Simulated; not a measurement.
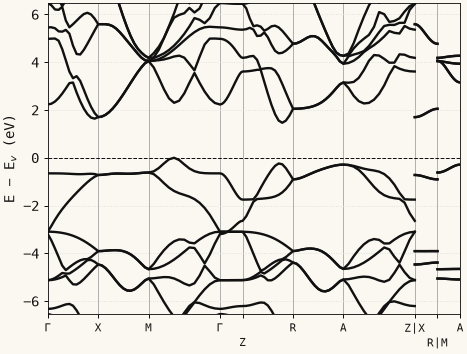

Band structure. Energies are counted from the top of the valence band.

Which system does the plot belong to?
A. LiAlO, space group P4/nmm, 6 atoms in the cell; PBE
B. TiGe$_{8}$Mo$_{3}$, space group C222, 12 atoms in the cell; PBE
C. Li$_{3}$Pt, space group Fm-3m, 4 atoms in the cell; r2SCAN
D. Ge$_{3}$SbSe, space group P4mm (No. 99), 5 atoms in the cell; PBE

A. The material is gapped. The gap along this path is 1.46 eV and indirect, from the valence-band top between M and Γ to the conduction-band bottom between Z and R; the smallest direct gap is 1.74 eV, between Z and R. The top valence band spans 1.8 eV and the lowest conduction band 2.6 eV. The direct gaps are 4.66 eV at M, 2.42 eV at X and 2.95 eV at R. A primitive tetragonal lattice: the path Γ–X–M–Γ–Z–R–A–Z|X–R|M–A runs through the special points of its Brillouin zone.

Method: DFT PBE, scalar-relativistic, plane waves, PAW, no spin polarisation, 10×10×4 k mesh.

The structure is an invented one, so it need not be a known or stable phase.

Wall time of the runs: r2SCAN single point (4 atoms), 50 s on one thread; PBE single point (3 runs, 5 to 12 atoms), 91 s to 6.3 min each on 1 to 4 threads. They ran on Arm Neoverse V2 or Intel Xeon at 2.5 GHz (Skylake/Cascade Lake). Each time covers all that its run computed. The hosts were shared, and the program was a development build.
